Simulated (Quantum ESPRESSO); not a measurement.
**Relaxation of cell and atoms, with input and output: WS (part 1 of 2)**

System: WS (Pm-3m, 2 atoms in the cell).
Method: Kohn-Sham DFT of a periodic cell, PBEsol with D3, PseudoDojo 0.4.1 SR LDA standard, no spin polarisation (Quantum ESPRESSO 7.5).

The structure was made by swapping elements on the sites of another compound; it need not be a known phase.

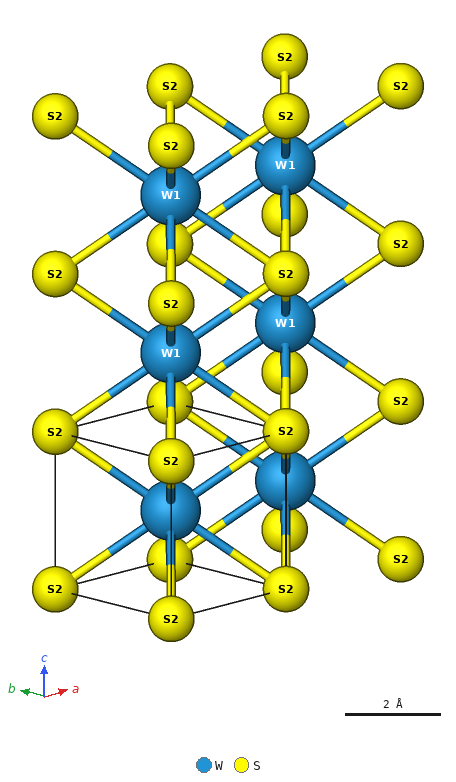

The structure as given in the input (ball-and-stick view of the cell of the calculation, repeated 2 × 1 × 3, seen at an oblique angle; atoms are numbered from 1 in the order of the input). An atom can appear more than once, as a periodic image.

Input file
```
&CONTROL
  calculation = 'vc-relax'
  prefix = 'pwscf'
  outdir = './tmp'
  pseudo_dir = './pseudo'
  tprnfor = .true.
  tstress = .true.
  disk_io = 'low'
  nstep = 40
  forc_conv_thr = 0.0004
  etot_conv_thr = 1d-05
/
&SYSTEM
  ibrav = 0
  nat = 2
  ntyp = 2
  ecutwfc = 70
  nbnd = 16
  input_dft = 'pbesol'
  occupations = 'smearing'
  smearing = 'fd'
  degauss = 0.00734986
  vdw_corr = 'grimme-d3'
  dftd3_version = 3
/
&ELECTRONS
  conv_thr = 4d-10
  electron_maxstep = 120
  mixing_beta = 0.5
  diagonalization = 'rmm-davidson'
/
&IONS
  ion_dynamics = 'bfgs'
/
&CELL
  cell_dynamics = 'bfgs'
  press = 200
  press_conv_thr = 0.3
/
ATOMIC_SPECIES
W    183.8400 W.upf
S     32.0600 S.upf
CELL_PARAMETERS angstrom
   3.4448484800    0.0000000000    0.0000000000
   0.0000000000    3.4448484800    0.0000000000
   0.0000000000    0.0000000000    3.4448484800
ATOMIC_POSITIONS crystal
W      0.5000000000    0.5000000000    0.5000000000
S      0.0000000000    0.0000000000    0.0000000000
K_POINTS automatic
8 8 8 1 1 1
```

Command:
```bash
OMP_NUM_THREADS=1 pw.x -in pw.in > pw.out
```

What the program printed
```
This program is part of the open-source Quantum ESPRESSO suite
     for quantum simulation of materials; please cite
         "P. Giannozzi et al., J. Phys.:Condens. Matter 21 395502 (2009);
         "P. Giannozzi et al., J. Phys.:Condens. Matter 29 465901 (2017);
         "P. Giannozzi et al., J. Chem. Phys. 152 154105 (2020);
          URL
     in publications or presentations arising from this work. More details at

     IMPORTANT: XC functional enforced from input :
     Exchange-correlation= PBESOL
                           (   1   4  10   8   0   0   0)
     Any further DFT definition will be discarded
     Please, verify this is what you really want

     Message from routine setup:
     using ibrav=0 with symmetry is DISCOURAGED, use correct ibrav instead

     G-vector sticks info
     --------------------
     sticks:   dense  smooth     PW     G-vecs:    dense   smooth      PW
     Sum         949     949    277                21879    21879    3431

     Using Slab Decomposition

     bravais-lattice index     =            0
     lattice parameter (alat)  =       6.5098  a.u.
     unit-cell volume          =     275.8716 (a.u.)^3
     number of atoms/cell      =            2
     number of atomic types    =            2
     number of electrons       =        20.00
     number of Kohn-Sham states=           16
     kinetic-energy cutoff     =      70.0000  Ry
     charge density cutoff     =     280.0000  Ry
     scf convergence threshold =      4.0E-10
     mixing beta               =       0.5000
     number of iterations used =            8  plain     mixing
     energy convergence thresh.=      1.0E-05
     force convergence thresh. =      4.0E-04
     press convergence thresh. =      3.0E-01
     Exchange-correlation= PBESOL
                           (   1   4  10   8   0   0   0)
     nstep                     =           40

     celldm(1)=   6.509820  celldm(2)=   0.000000  celldm(3)=   0.000000
     celldm(4)=   0.000000  celldm(5)=   0.000000  celldm(6)=   0.000000

     crystal axes: (cart. coord. in units of alat)
               a(1) = (   1.000000   0.000000   0.000000 )
               a(2) = (   0.000000   1.000000   0.000000 )
               a(3) = (   0.000000   0.000000   1.000000 )

     reciprocal axes: (cart. coord. in units 2 pi/alat)
               b(1) = (  1.000000  0.000000  0.000000 )
               b(2) = (  0.000000  1.000000  0.000000 )
               b(3) = (  0.000000  0.000000  1.000000 )

     PseudoPot. # 1 for W  read from file:
     W.upf
     Pseudo is Norm-conserving + core correction, Zval = 14.0
     Generated using ONCVPSP code by D. R. Hamann
     Using radial grid of 1380 points,  8 beta functions with:
                l(1) =   0
                l(2) =   0
                l(3) =   1
                l(4) =   1
                l(5) =   2
                l(6) =   2
                l(7) =   3
                l(8) =   3

     PseudoPot. # 2 for S  read from file:
     S.upf
     Pseudo is Norm-conserving + core correction, Zval =  6.0
     Generated using ONCVPSP code by D. R. Hamann
     Using radial grid of 1132 points,  6 beta functions with:
                l(1) =   0
                l(2) =   0
                l(3) =   1
                l(4) =   1
                l(5) =   2
                l(6) =   2

     atomic species   valence    mass     pseudopotential
     W                14.00   183.84000     W ( 1.00)
     S                 6.00    32.06000     S ( 1.00)

     48 Sym. Ops., with inversion, found

   Cartesian axes

     site n.     atom                  positions (alat units)
         1        W      tau(   1) = (   0.5000000   0.5000000   0.5000000  )
         2        S      tau(   2) = (   0.0000000   0.0000000   0.0000000  )

     --------------------------------------------
     DFT-D3 Dispersion Correction (3-body terms):
     --------------------------------------------
       Reference C6 values for interpolation:

         atom   Coordination number   C6
         S          0.000           268.01
         S          0.995           261.99
         S          1.990           251.62
         W          0.000          1628.72
         W          1.929          1086.81
         W         10.915           796.19

       Values used:

         atom   Coordination number  R0_AB[au]  C6      C8
         W          6.179            3.766   1086.81 175062.26
         S          4.411            3.128    251.62  12327.25

         Molecular C6 ( Ry / a.u.^6 ) =      2366.52

     number of k points=    20  Fermi-Dirac smearing, width (Ry)=  0.0073
                       cart. coord. in units 2pi/alat
        k(    1) = (   0.0625000   0.0625000   0.0625000), wk =   0.0312500
        k(    2) = (   0.0625000   0.0625000   0.1875000), wk =   0.0937500
        k(    3) = (   0.0625000   0.0625000   0.3125000), wk =   0.0937500
        k(    4) = (   0.0625000   0.0625000   0.4375000), wk =   0.0937500
        k(    5) = (   0.0625000   0.1875000   0.1875000), wk =   0.0937500
        k(    6) = (   0.0625000   0.1875000   0.3125000), wk =   0.1875000
        k(    7) = (   0.0625000   0.1875000   0.4375000), wk =   0.1875000
        k(    8) = (   0.0625000   0.3125000   0.3125000), wk =   0.0937500
        k(    9) = (   0.0625000   0.3125000   0.4375000), wk =   0.1875000
        k(   10) = (   0.0625000   0.4375000   0.4375000), wk =   0.0937500
        k(   11) = (   0.1875000   0.1875000   0.1875000), wk =   0.0312500
        k(   12) = (   0.1875000   0.1875000   0.3125000), wk =   0.0937500
        k(   13) = (   0.1875000   0.1875000   0.4375000), wk =   0.0937500
        k(   14) = (   0.1875000   0.3125000   0.3125000), wk =   0.0937500
        k(   15) = (   0.1875000   0.3125000   0.4375000), wk =   0.1875000
        k(   16) = (   0.1875000   0.4375000   0.4375000), wk =   0.0937500
        k(   17) = (   0.3125000   0.3125000   0.3125000), wk =   0.0312500
        k(   18) = (   0.3125000   0.3125000   0.4375000), wk =   0.0937500
        k(   19) = (   0.3125000   0.4375000   0.4375000), wk =   0.0937500
        k(   20) = (   0.4375000   0.4375000   0.4375000), wk =   0.0312500

     Dense  grid:    21879 G-vectors     FFT dimensions: (  36,  36,  36)

     Initial potential from superposition of free atoms

     starting charge      19.9996, renormalised to      20.0000
     Starting wfcs are   14 randomized atomic wfcs +    2 random wfcs

     Self-consistent Calculation

     iteration #  1     ecut=    70.00 Ry     beta= 0.50
     Davidson diagonalization with overlap
     ethr =  1.00E-02,  avg # of iterations =  4.4

     Threshold (ethr) on eigenvalues was too large:
     Diagonalizing with lowered threshold

     Davidson diagonalization with overlap
     ethr =  2.54E-04,  avg # of iterations =  3.1

     total energy              =    -173.81534537 Ry
     estimated scf accuracy    <       0.05645828 Ry

     iteration #  2     ecut=    70.00 Ry     beta= 0.50
     Davidson diagonalization with overlap
     ethr =  2.82E-04,  avg # of iterations =  2.0

     total energy              =    -173.82342846 Ry
     estimated scf accuracy    <       0.05994359 Ry

     iteration #  3     ecut=    70.00 Ry     beta= 0.50
     RMM-DIIS diagonalization
     ethr =  2.82E-04,  avg # of iterations =  2.5

     total energy              =    -173.83490852 Ry
     estimated scf accuracy    <       0.00141616 Ry

     iteration #  4     ecut=    70.00 Ry     beta= 0.50
     RMM-DIIS diagonalization
     ethr =  7.08E-06,  avg # of iterations =  3.4

     total energy              =    -173.83509910 Ry
     estimated scf accuracy    <       0.00027046 Ry

     iteration #  5     ecut=    70.00 Ry     beta= 0.50
     Davidson diagonalization with overlap
     ethr =  1.35E-06,  avg # of iterations =  5.0

     total energy              =    -173.83516217 Ry
     estimated scf accuracy    <       0.00000283 Ry

     iteration #  6     ecut=    70.00 Ry     beta= 0.50
     RMM-DIIS diagonalization
     ethr =  1.41E-08,  avg # of iterations =  3.2

     total energy              =    -173.83516342 Ry
     estimated scf accuracy    <       0.00000027 Ry

     iteration #  7     ecut=    70.00 Ry     beta= 0.50
     RMM-DIIS diagonalization
     ethr =  1.35E-09,  avg # of iterations =  3.4

     total energy              =    -173.83516358 Ry
     estimated scf accuracy    <          5.6E-09 Ry

     iteration #  8     ecut=    70.00 Ry     beta= 0.50
     RMM-DIIS diagonalization
     ethr =  2.78E-11,  avg # of iterations =  4.0

     total energy              =    -173.83516359 Ry
     estimated scf accuracy    <          4.1E-10 Ry

     iteration #  9     ecut=    70.00 Ry     beta= 0.50
     RMM-DIIS diagonalization
     ethr =  2.07E-12,  avg # of iterations =  3.8

     End of self-consistent calculation

          k = 0.0625 0.0625 0.0625 (  2743 PWs)   bands (ev):

   -63.2641 -27.2199 -27.2196 -27.2196  -2.5149   8.6330   8.8385   8.8385
    10.0536  10.0536  11.5968  12.5005  12.5005  12.9178  20.2199  20.2199

          k = 0.0625 0.0625 0.1875 (  2739 PWs)   bands (ev):

   -63.2635 -27.2413 -27.2180 -27.2178  -2.2891   7.0846   8.7994   8.8396
     9.9394  10.7665  12.1324  12.6133  12.9376  13.7497  19.4729  20.5477

          k = 0.0625 0.0625 0.3125 (  2739 PWs)   bands (ev):

   -63.2626 -27.2716 -27.2154 -27.2153  -1.9249   5.6553   8.6617   8.8013
     9.9574  11.7678  12.3778  13.0857  13.5561  14.6397  18.5438  18.9274

          k = 0.0625 0.0625 0.4375 (  2741 PWs)   bands (ev):

   -63.2621 -27.2930 -27.2136 -27.2135  -1.6215   4.7949   8.5311   8.7118
    10.0532  12.5525  12.9264  13.3957  14.0494  15.4119  16.9206  17.9524

          k = 0.0625 0.1875 0.1875 (  2726 PWs)   bands (ev):

   -63.2629 -27.2398 -27.2387 -27.2161  -2.0897   6.9237   7.8348   8.8597
    10.2493  11.2752  11.9530  12.2591  13.3469  14.6435  19.7067  19.9448

          k = 0.0625 0.1875 0.3125 (  2732 PWs)   bands (ev):

   -63.2621 -27.2694 -27.2365 -27.2136  -1.7736   5.9226   7.8384   8.8962
    10.2730  11.8103  11.9971  12.5654  13.5552  15.1237  18.5314  19.4366

          k = 0.0625 0.1875 0.4375 (  2731 PWs)   bands (ev):

   -63.2615 -27.2906 -27.2345 -27.2118  -1.5168   5.1887   7.9467   8.9215
    10.2237  11.9950  12.4317  13.0429  13.6705  15.2309  17.3162  19.0671

          k = 0.0625 0.3125 0.3125 (  2715 PWs)   bands (ev):

   -63.2612 -27.2668 -27.2657 -27.2111  -1.5406   6.1428   7.1319   9.1097
    10.2959  11.6340  11.8985  12.7027  13.1646  14.9002  18.5975  20.6665

          k = 0.0625 0.3125 0.4375 (  2728 PWs)   bands (ev):

   -63.2606 -27.2873 -27.2641 -27.2093  -1.3589   5.8750   7.2041   9.3204
    10.0228  11.5882  11.7909  12.8915  13.1649  14.6345  18.3857  20.2218

          k = 0.0625 0.4375 0.4375 (  2728 PWs)   bands (ev):

   -63.2600 -27.2850 -27.2848 -27.2076  -1.2390   6.5261   6.7709   9.3603
     9.7607  11.4294  11.4531  12.2078  13.5277  14.5124  19.2158  19.5981

          k = 0.1875 0.1875 0.1875 (  2725 PWs)   bands (ev):

   -63.2623 -27.2384 -27.2368 -27.2368  -1.9087   7.0818   7.7971   7.7971
    10.8637  10.8637  12.3091  12.9434  12.9434  14.6517  20.5518  20.5526

          k = 0.1875 0.1875 0.3125 (  2737 PWs)   bands (ev):

   -63.2615 -27.2673 -27.2351 -27.2341  -1.6242   6.2258   7.7212   8.0573
    10.6257  11.3941  12.1218  12.9058  13.6677  14.6557  19.2799  19.6460

          k = 0.1875 0.1875 0.4375 (  2737 PWs)   bands (ev):

   -63.2609 -27.2883 -27.2331 -27.2322  -1.3963   5.5246   7.6533   8.5911
    10.5546  11.3940  11.8106  13.2541  14.1860  15.1401  17.6169  18.7025

          k = 0.1875 0.3125 0.3125 (  2729 PWs)   bands (ev):

   -63.2606 -27.2647 -27.2637 -27.2319  -1.3932   6.4757   7.0137   8.0376
    10.7415  11.5162  11.7633  13.1719  13.5034  14.7583  18.4879  19.5895

          k = 0.1875 0.3125 0.4375 (  2728 PWs)   bands (ev):

   -63.2600 -27.2850 -27.2620 -27.2300  -1.2122   6.0587   7.0325   8.3849
    10.4587  11.4458  11.5820  13.4062  13.8445  14.9222  17.8047  18.6042

          k = 0.1875 0.4375 0.4375 (  2728 PWs)   bands (ev):

   -63.2595 -27.2828 -27.2826 -27.2282  -1.0705   6.4663   6.5887   8.3473
     9.9766  11.6939  11.8130  13.4182  13.5952  14.6730  18.0203  18.3577

          k = 0.3125 0.3125 0.3125 (  2728 PWs)   bands (ev):

   -63.2598 -27.2622 -27.2608 -27.2608  -1.1642   6.8474   6.8474   7.0927
    11.2912  11.4914  11.4914  13.8010  13.8010  14.5128  18.1936  18.1936

          k = 0.3125 0.3125 0.4375 (  2729 PWs)   bands (ev):

   -63.2592 -27.2819 -27.2596 -27.2587  -0.9838   6.2620   6.7312   7.4380
    11.0431  11.5240  11.9442  13.6529  14.3632  15.0246  17.1668  17.2189

          k = 0.3125 0.4375 0.4375 (  2713 PWs)   bands (ev):

   -63.2586 -27.2797 -27.2796 -27.2571  -0.8035   6.3390   6.3539   7.0744
    11.1772  12.2653  12.4379  13.7679  14.2181  14.9297  16.5069  16.8249

          k = 0.4375 0.4375 0.4375 (  2728 PWs)   bands (ev):

   -63.2580 -27.2776 -27.2774 -27.2774  -0.5876   6.2004   6.2004   6.3566
    12.7059  12.9418  12.9418  14.2739  14.2739  15.0846  15.4189  15.4189

     the Fermi energy is    11.7953 ev

!    total energy              =    -173.83516360 Ry
     estimated scf accuracy    <          2.8E-11 Ry
     smearing contrib. (-TS)   =      -0.00891292 Ry
     internal energy E=F+TS    =    -173.82625068 Ry
```

The PBEsol+D3 cell relaxation behind this (2 atoms in its input) took 89 s of wall time on one thread of Intel Xeon Platinum 8488C (Sapphire Rapids). The host was shared with other jobs.
